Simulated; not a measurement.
# Single-point calculation of CH4BrNOSi

CH4BrNOSi, computed with RKS PBE/x2c-TZVPPall.

Some settings of this run were made unusual or wrong on purpose. The geometry comes from this level: PBE0-D4/def2-TZVP.

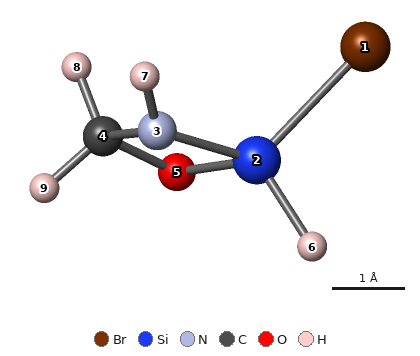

*The input geometry (ball-and-stick view, seen at a tilt; atoms are numbered from 1 in the order of the input).*

Input file:
```yaml
crystal:
  periodic: [false, false, false]
  atoms:
    - {symbol: Br, position_ang: [-2.170430, 0.530073, 1.783374]}
    - {symbol: Si, position_ang: [-0.589319, 0.877526, 0.269480]}
    - {symbol: N, position_ang: [0.877581, 0.016267, 0.455279]}
    - {symbol: C, position_ang: [0.489929, -0.772284, -0.718650]}
    - {symbol: O, position_ang: [-0.694922, -0.050491, -1.100530]}
    - {symbol: H, position_ang: [-0.572857, 2.336648, 0.064118]}
    - {symbol: H, position_ang: [1.276969, -0.447105, 1.252937]}
    - {symbol: H, position_ang: [0.250242, -1.817193, -0.492410]}
    - {symbol: H, position_ang: [1.221306, -0.719740, -1.530597]}
basis:
  gaussian: {orbitals: x2c-TZVPPall, final_grid: {core_spheres: 1, valence_spheres: 1, degree: 5}}
hamiltonian: {xc: {name: PBE}}
```

Machine: 4 threads of Arm Neoverse V1, 23 GiB of memory available, shared host.

Command:
```bash
dft run in.yaml --threads 4 --pin off --events-out ev --progress --plain --max-ram 10444MiB
```

Output:
```
Functional definition: PBE
  name "PBE"
  cite "Perdew, Burke & Ernzerhof, Phys. Rev. Lett. 77, 3865 (1996) doi:10.1103/PhysRevLett.77.3865"
  parent pbe
  parameter kappa = 0.804
  parameter beta = 0.06672455060314922
  exchange = pbe_x(kappa = kappa, mu = beta*pi^2/3)
  correlation = pbe_c(beta = beta)
1402 factors; their error is unknown
mean field evaluation 1: about -83429.9605 eV, gradient 7.9e1 eV
mean field evaluation 2: about -83366.0844 eV, gradient 1.8e2 eV
mean field evaluation 4: about -83441.6588 eV, gradient 9.6e0 eV
mean field evaluation 8: about -83441.8517 eV, gradient 1.6e-1 eV
mean field evaluation 16: about -83444.9238 eV, gradient 8.3e-1 eV
mean field evaluation 32: about -83444.9318 eV, gradient 1.3e-4 eV
mean field -83444.93182027 eV, -3066.5446833885 hartree, gradient 5.3e-5 eV, S^2 0.000000; 0 other end points of the search recorded, 0 dependent functions left out
reference -83444.93188828 eV, -3066.5446858880 hartree; 37, 37 occupied and 202, 202 virtual orbitals, 1402 factors
Total energy: -83444.93188828 eV, -3066.5446858880 hartree
Relativity: scalar
```

What the run reported:

```json
{"quantity": "outcome", "value": "converged"}
{"quantity": "total energy", "value": "−83444.9319 eV"}
{"quantity": "SCF solution under orbital rotations", "value": "stable"}
{"quantity": "wall time", "value": "2.9 s (CPU time 10 s)"}
{"quantity": "peak memory", "value": "0.63 GiB"}
```

Diagnosis:

The input was spoiled on purpose: grid. The run converged all the same; its numbers are those of the faulty input and shouldn't be used.
